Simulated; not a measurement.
# Bands by layer and vacuum level of monolayer T-MoS2

Wanted: the bands by layer, the work function or ionisation potential, and valence spectra of monolayer T-MoS2.

Calculated with an electronic-structure code; DFT, PBE, plane-wave PAW, default files, scalar-relativistic, in the first sound run; inputs show where later runs differ.

**1. Set-up**

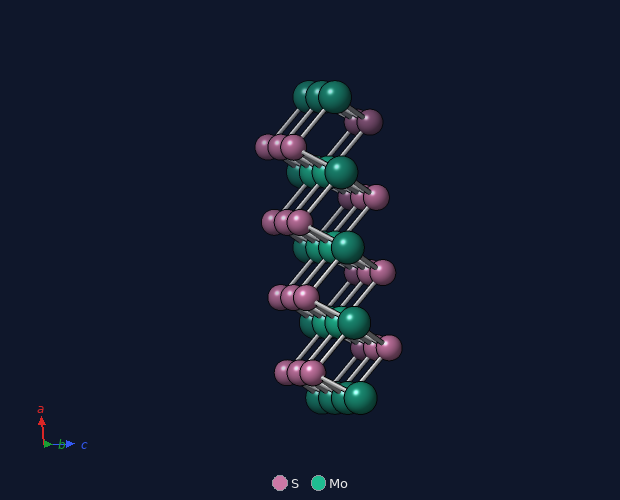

The cell as given, from the side, with the c axis across the page (sulfur pink, molybdenum teal). 3×2×1 cells are drawn. Some periodic images of atoms are drawn too.

The cell holds 3 atoms: 2 S and 1 Mo. Its edges and angles: a = 3.171 Å, b = 3.171 Å, c = 18.057 Å, α = 90.0°, β = 90.0°, γ = 120.0°. It derives from MoS2. How the cell was made: sheets cut from a layered crystal; 1 sheet. Regions: L1, 1 atom (1 S); L2, 1 atom (1 Mo); L3, 1 atom (1 S). Vacuum lies along c.

**2. Relaxation**

The cut or typed positions aren't at rest, and spectra shift with geometry, so the relaxation comes first. A dispersion term is on.

Input file input.yaml:

```yaml
crystal:
  lattice:
    - [3.171, 0.0, 0.0]
    - [-1.5855, 2.746166555, 0.0]
    - [0.0, 0.0, 18.0574983333]
  atoms:
    - { symbol: S, position: [0.333333333, 0.666666667, 0.584660075] }
    - { symbol: Mo, position: [0.666666667, 0.333333333, 0.5] }
    - { symbol: S, position: [0.0, 0.0, 0.415339925] }
kpoints:
  mp_grid: { grid: [12, 12, 1] }
scf:
  occupations: { method: fermi_dirac, width: 0.02 }
  n_extra_bands: 8
hamiltonian:
  xc: pbe
  pseudopotentials: { kind: paw }
  dispersion: d3bj
output:
  forces: true
  write_potential: true
  volumetric_format: []
relax:
  f_tol: 0.03
  max_steps: 45
```

On the command line:

```sh
$ dft run input.yaml --threads 2 --pin off --max-ram 4096MiB --backend cpu --events-out ev --progress --plain --runs-dir out
```

Numbers of over 12 decimals in the logs are rounded to 6 here.

Log:

```text
scf.n_extra_bands = 8 over 13 filled bands (N_el = 26.0): the run solves 21 bands
Engine: dft, aarch64-unknown-linux-gnu
Pseudopotentials: kind: paw
Pseudopotential: S, paw, valence charge 6, recommended cutoff 420 eV (normal), S.paw
Pseudopotential: Mo, paw, valence charge 14, recommended cutoff 420 eV (normal), Mo.paw
Functional definition: PBE
  parameter kappa = 0.804
  parameter beta = 0.066725
  exchange = pbe_x(kappa = kappa, mu = beta*pi^2/3)
  correlation = pbe_c(beta = beta)
Crystal: 3 atoms, lattice volume = 157.246 Å³
Basis set: ecut = 420 eV, 3049 PW (Γ), exchange–correlation on 48×48×250 points (8 copies of the dense FFT grid, shifted against one another)
Bands: 21, of which v1, the nominal top of the filled ones, is band 13 counted from 1 (12 counted from 0)
Symmetry: 12 space group operations
Space group: P-3m1 (ITA 164), of the structure as read, at distance tolerance 5.4e-5 Å
k-points: 19 of 144
Non-local potential: S, projectors of the file, l = 0: 2, l = 1: 2, l = 2: 2
Non-local potential: Mo, projectors of the file, l = 0: 3, l = 1: 2, l = 2: 2, l = 3: 1
PAW form: soft (Blöchl's): semilocal exchange-correlation on the pseudo side does not see the compensation charge
PAW one-centre angular grid: S, 110 points (default); XC on 64 Gauss nodes
PAW one-centre angular grid: Mo, 590 points (default); XC on 64 Gauss nodes
Initial density: superposition of atomic densities (neutral atoms: chi_scale 0, normalization atom), corrected by the library's trained network
Initial wavefunctions: pseudopotential atomic-orbital guess
Functional: x = pbe(κ = 0.804, μ = 0.219515), c = pbe(β = 0.066725)
SCF iter   1: F=—  HF=-6762.861399 eV  |F-HF|=—  |Δ(HF+E_count)|=         —  Δρ=4.13e-3  dr2=1.49e-2  ethr=1.77e-3  ⟨swp⟩=9.8  Hψ=2826  notcnv=0  defer=3
preconditioner: auto → LDOS  [metal: Δε(μ)=0.034 eV  Ē_g=10.432 eV  σ=0.020 eV  W_gap=0.37  n_scr=10 (ndim 8)  ℏωp=12.6 eV  f_vac=0.633  D(μ)=2.68/eV (n_scr^D=10)  β→1.0]
SCF iter   2: F=—  HF=-6762.860312 eV  |F-HF|=—  |Δ(HF+E_count)|=   1.09e-3  Δρ=2.03e-3  dr2=8.78e-3  ethr=5.71e-5  ⟨swp⟩=3.0  Hψ=999  notcnv=0  defer=47
SCF iter   3: F=—  HF=-6762.858140 eV  |F-HF|=—  |Δ(HF+E_count)|=   2.17e-3  Δρ=3.32e-4  dr2=1.90e-4  ethr=3.38e-5  ⟨swp⟩=3.0  Hψ=662  notcnv=0  defer=47
SCF iter   4: F=—  HF=-6762.858174 eV  |F-HF|=—  |Δ(HF+E_count)|=   3.35e-5  Δρ=1.25e-4  dr2=3.68e-5  ethr=7.30e-7  ⟨swp⟩=3.6  Hψ=849  notcnv=0  defer=47
iter 5 did not close the SCF: its close was put off for the readings that it lacked (scf_convergence_deferred on its scf_iter line)
SCF iter   5: F=-6762.858170 eV  HF=-6762.858168 eV  |F-HF|=1.53e-6  |Δ(HF+E_count)|=   5.24e-6  Δρ=2.70e-5  dr2=6.45e-7  ethr=1.41e-7  ⟨swp⟩=2.1  Hψ=538  notcnv=0  defer=47
SCF iter   6: F=-6762.858170 eV  HF=-6762.858170 eV  |F-HF|=3.65e-8  |Δ(HF+E_count)|=   1.79e-6  Δρ=5.71e-6  dr2=1.00e-7  ethr=2.48e-9  ⟨swp⟩=9.2  Hψ=2867  notcnv=0
SCF 1 converged in 6 iterations: F = -6762.858170 eV  dr2 = 1.00e-7
  greatest PAW one-centre occupation: 0.998 electrons in one spin orbital (limit 2), on the Mo atom at site 1 (counted from 0), in its partial waves of l = 0
relax step   1: F+E_penalty+E_count = -6762.85817011 eV  Δ(F+E_penalty+E_count) = +0.000e0 eV  max|allowed force component| = 9.754e-1 eV/Å  Δτ_max = 0.0000 Å  (6 SCF iters, dr2 threshold 2.25e-5 eV, accepted)
Initial density: handed on by an earlier stage of this run
Initial wavefunctions: those handed on with the density
iter 1 solved again at ethr=1.57e-4 eV; its pass at ethr=3.10e-3 eV (dr2=4.09e-2 eV) is discarded
SCF iter   1: F=—  HF=-6762.919161 eV  |F-HF|=—  |Δ(HF+E_count)|=         —  Δρ=3.45e-3  dr2=3.75e-2  ethr=1.57e-4  ⟨swp⟩=2.2  Hψ=1942  notcnv=0  defer=47
preconditioner: auto → LDOS  [metal: Δε(μ)=0.027 eV  Ē_g=10.239 eV  σ=0.020 eV  W_gap=0.31  n_scr=10 (ndim 8)  ℏωp=12.6 eV  f_vac=0.626  D(μ)=2.72/eV (n_scr^D=10)  β→1.0]
SCF iter   2: F=—  HF=-6762.913900 eV  |F-HF|=—  |Δ(HF+E_count)|=   5.26e-3  Δρ=1.14e-3  dr2=1.09e-3  ethr=1.44e-4  ⟨swp⟩=2.7  Hψ=565  notcnv=0  defer=47
SCF iter   3: F=—  HF=-6762.914011 eV  |F-HF|=—  |Δ(HF+E_count)|=   1.12e-4  Δρ=3.60e-4  dr2=1.94e-4  ethr=4.21e-6  ⟨swp⟩=2.8  Hψ=698  notcnv=0  defer=47
SCF iter   4: F=-6762.913974 eV  HF=-6762.913973 eV  |F-HF|=1.17e-6  |Δ(HF+E_count)|=   3.83e-5  Δρ=7.44e-5  dr2=5.15e-6  ethr=2.29e-7  ⟨swp⟩=11.7  Hψ=3337  notcnv=0
SCF 2 converged in 4 iterations: F = -6762.913974 eV  dr2 = 5.15e-6
relax step   2: F+E_penalty+E_count = -6762.91397413 eV  Δ(F+E_penalty+E_count) = -5.580e-2 eV  max|allowed force component| = 1.680e-1 eV/Å  Δτ_max = 0.0716 Å  (4 SCF iters, dr2 threshold 5.95e-5 eV, accepted)
SCF iter   1: F=—  HF=-6762.916228 eV  |F-HF|=—  |Δ(HF+E_count)|=         —  Δρ=5.68e-4  dr2=9.09e-4  ethr=3.61e-5  ⟨swp⟩=3.5  Hψ=1050  notcnv=0  defer=47
preconditioner: auto → LDOS  [insulator: Δε(μ)=0.067 eV  Ē_g=10.280 eV  σ=0.020 eV  W_gap=0.68  n_scr=10 (ndim 8)  ℏωp=12.6 eV  f_vac=0.628  D(μ)=1.66/eV (n_scr^D=6)  ε∞_Penn≈2.5  β→1.0]
SCF iter   2: F=—  HF=-6762.915880 eV  |F-HF|=—  |Δ(HF+E_count)|=   3.48e-4  Δρ=2.18e-4  dr2=1.48e-4  ethr=3.50e-6  ⟨swp⟩=2.5  Hψ=759  notcnv=0  defer=47
SCF iter   3: F=—  HF=-6762.915869 eV  |F-HF|=—  |Δ(HF+E_count)|=   1.13e-5  Δρ=3.25e-5  dr2=4.16e-6  ethr=5.70e-7  ⟨swp⟩=2.1  Hψ=517  notcnv=0  defer=47
SCF iter   4: F=-6762.915869 eV  HF=-6762.915869 eV  |F-HF|=4.95e-8  |Δ(HF+E_count)|=   2.49e-7  Δρ=8.45e-6  dr2=1.23e-7  ethr=6.78e-9  ⟨swp⟩=12.0  Hψ=2860  notcnv=0
SCF 3 converged in 4 iterations: F = -6762.915869 eV  dr2 = 1.23e-7
relax step   3: F+E_penalty+E_count = -6762.91586904 eV  Δ(F+E_penalty+E_count) = -1.895e-3 eV  max|allowed force component| = 1.470e-3 eV/Å  Δτ_max = 0.0113 Å  (4 SCF iters, dr2 threshold 1.76e-6 eV, accepted)
iter 1 solved again at ethr=4.52e-10 eV; its pass at ethr=3.10e-3 eV (dr2=1.17e-7 eV) is discarded
SCF iter   1: F=—  HF=-6762.915951 eV  |F-HF|=—  |Δ(HF+E_count)|=         —  Δρ=8.29e-6  dr2=1.17e-7  ethr=4.52e-10  ⟨swp⟩=1.0  Hψ=1254  notcnv=0  defer=47
preconditioner: auto → LDOS  [insulator: Δε(μ)=0.062 eV  Ē_g=10.281 eV  σ=0.020 eV  W_gap=0.64  n_scr=10 (ndim 8)  ℏωp=12.6 eV  f_vac=0.628  D(μ)=1.79/eV (n_scr^D=8)  ε∞_Penn≈2.5  β→1.0]
SCF iter   2: F=-6762.915869 eV  HF=-6762.915869 eV  |F-HF|=2.03e-8  |Δ(HF+E_count)|=   8.15e-5  Δρ=3.34e-6  dr2=1.18e-8  ethr=3.85e-10  ⟨swp⟩=8.3  Hψ=2616  notcnv=0
SCF 4 converged in 2 iterations: F = -6762.915869 eV  dr2 = 1.18e-8
relax step   4: F+E_penalty+E_count = -6762.91586910 eV  Δ(F+E_penalty+E_count) = -6.662e-8 eV  max|allowed force component| = 1.577e-3 eV/Å  Δτ_max = 0.0000 Å  (2 SCF iters, accepted)
NSCF: frozen V_eff on 19 k-points
the band table was solved once a step of the walk had ended and its energy, with any forces and stress, was formed, with the checks that follow a solve (3427 applications of the Hamiltonian). They found nothing against the state; the energy, forces and stress were not computed again (output.eigenvalues in the input reference)
WARN: The input density's exchange-correlation potential varies sharply where the density is thin. Do not read a vacuum level from v_tot or v_xc, or from such a field of the output density. On a cell that repeats whose density bears no net charge and no dipole along the vacuum's axis use v_es (v_loc + v_h of the components); under efield.dipole_correction with no amplitude use v_es + v_field, which holds any external [...]
SCF converged after 2 iterations
Free energy (F): -6762.915869 eV
Harris-Foulkes:  -6762.915869 eV  (|F-HF|=2.03e-8)
Internal energy: -6762.913334 eV  (E = F + TS)
E sigma→0 (E₀):  -6762.914601 eV
Entropy (-TS):   -0.002535 eV (-0.845 meV/atom)
Fermi energy:    0.436048 eV
--- Per-component energies (eV) ---
  E_band       = -432.532360
  E_kinetic    = 654.788889
  E_local      = -13823.143859  (includes V_loc(G=0)·N_el)
  E_nonlocal   = 199.417193
  E_hartree    = 6546.832269
  E_xc         = -377.688987
  E_vxc        = -403.886181  (∫ρ·V_xc dr)
  E_paw        = -4401.551599  (= ΣΔE_a)
  E_vpaw       = -153.375470  (= ΣTr[D̂ρ^β])
  E_aug_tail   = 0.000047  (compensation charges beyond the density's cutoff)
  E_ewald      = 4439.379322
  E_disp       = -0.946611  (pairwise vdW)
  E_smearing   = -0.002535  (= −TS)
  E_closure    = 0.000000  (closes the sum)
  Σ components = -6762.915869   (vs F -6762.915869, Δ=0.00e0)
--- Forces (eV/Å), atoms counted from 1 ---
  atom   1  S     -0.00000000    -0.00000000     0.00157715
  atom   2  Mo     0.00000000     0.00000000     0.00000000
  atom   3  S     -0.00000000     0.00000000    -0.00157715
  max |Σ_I F_I| component: 6.94e-18 eV/Å
--- Band table (eV; the first three rows and the last of 19) ---
  k-point 0: bands = [... 9 lower, -2.5772, -0.5451, -0.4694, -0.4694, 0.2516, 0.2516, 3.6378, 3.6378, ... 4 higher]
  k-point 1: bands = [... 9 lower, -2.2262, -1.1347, -0.8583, -0.5510, 0.4716, 0.6200, 3.2801, 3.5811, ... 4 higher]
  k-point 2: bands = [... 9 lower, -2.5238, -1.7795, -1.3233, -0.6792, 0.7202, 1.0360, 2.8077, 3.5177, ... 4 higher]
  k-point 18: bands = [... 9 lower, -3.4617, -3.4617, -3.3296, 0.9034, 0.9034, 1.3007, 3.6586, 3.6586, ... 4 higher]
--- Relaxed structure (4 steps of the walk, 4 accepted, 0 SCFs on fresh bases) ---
  F+E_penalty+E_count = -6762.91586910 eV   max|allowed force component| = 1.577e-3 eV/Å
  atoms:
    - { symbol: S, position: [0.333333, 0.666667, 0.587997] }
    - { symbol: Mo, position: [0.666667, 0.333333, 0.5] }
    - { symbol: S, position: [-1.406283858971011e-18, 0, 0.412003] }
```

Run time: 4.6 s. Hardware: 2 threads of Arm Neoverse V2, shared host; peak memory 0.42 GiB; 8.8 s of CPU time.

The steps of the relaxation:

| step | energy less that of the first step (eV) | largest force component (eV/Å) |
| --- | --- | --- |
| 1 | 0.0000 | 0.9754 |
| 2 | -0.0558 | 0.1680 |
| 3 | -0.0577 | 0.0015 |
| 4 | -0.0577 | 0.0016 |

Forces are held to the 12 operations that the run works with; a distortion that breaks them can't arise in this run.

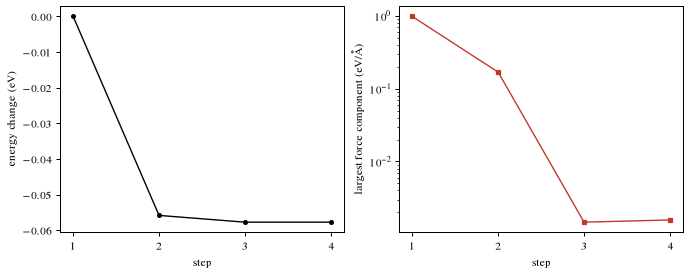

Energy and largest force along the relaxation.

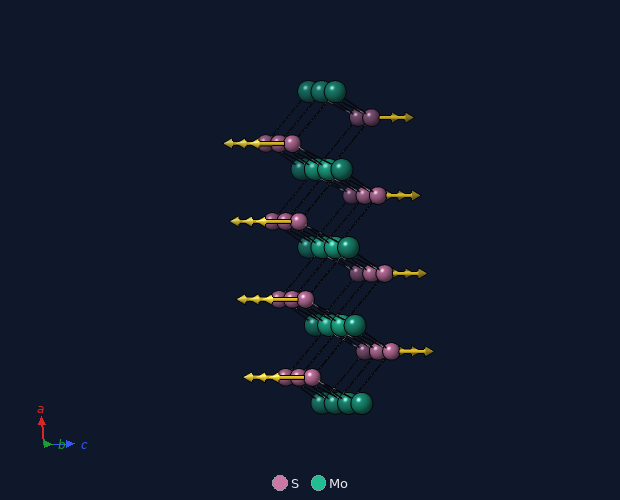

Displacements in the relaxation, exaggerated; the longest in the cell stands for 0.06 Å. 3×2×1 cells are drawn. Some periodic images of atoms are drawn too.

The atoms that moved most (Å):

| atom | dx | dy | dz | length |
| --- | --- | --- | --- | --- |
| S1 | 0.000 | 0.000 | 0.060 | 0.060 |
| S3 | 0.000 | 0.000 | -0.060 | 0.060 |

The relaxed structure:

```cif
data_structure
_symmetry_space_group_name_H-M 'P 1'
_symmetry_Int_Tables_number 1
_cell_length_a 3.1710
_cell_length_b 3.1710
_cell_length_c 18.0575
_cell_angle_alpha 90.000
_cell_angle_beta 90.000
_cell_angle_gamma 120.000
_cell_volume 157.25
loop_
_atom_site_label
_atom_site_type_symbol
_atom_site_fract_x
_atom_site_fract_y
_atom_site_fract_z
_atom_site_occupancy
S1 S 0.33333 0.66667 0.58800 1
Mo2 Mo 0.66667 0.33333 0.50000 1
S3 S 0.00000 0.00000 0.41200 1
```

Numbers from this step:

| Property | Result |
| --- | --- |
| free energy | -6762.9159 eV |
| energy at zero smearing | -6762.9146 eV |
| smearing term TS | 0.002535 eV |
| Fermi energy | 0.4360 eV |
| symmetry operations | 12 |
| work function, upper face | 5.091 eV |
| work function, lower face | 5.091 eV |

The relaxation ends 19 meV an atom lower, with a largest force component of 0.0016 eV/Å.

[end of part 1 of 3]

[Logs are printed without paths, hosts, clocks, repeated set-up lines and the standing remarks that a program may print on its own settings, such as how far it seeks lower states.]

[Hosts, paths, dates, database ids (printed as entryN), source tags and the programs' standing remarks are cut or masked in the printed files.]

[Maps of the electrostatic potential energy from the program leave out the sawtooth potential of an applied field or a dipole correction, so their vacuum need not be flat; work functions include it.]
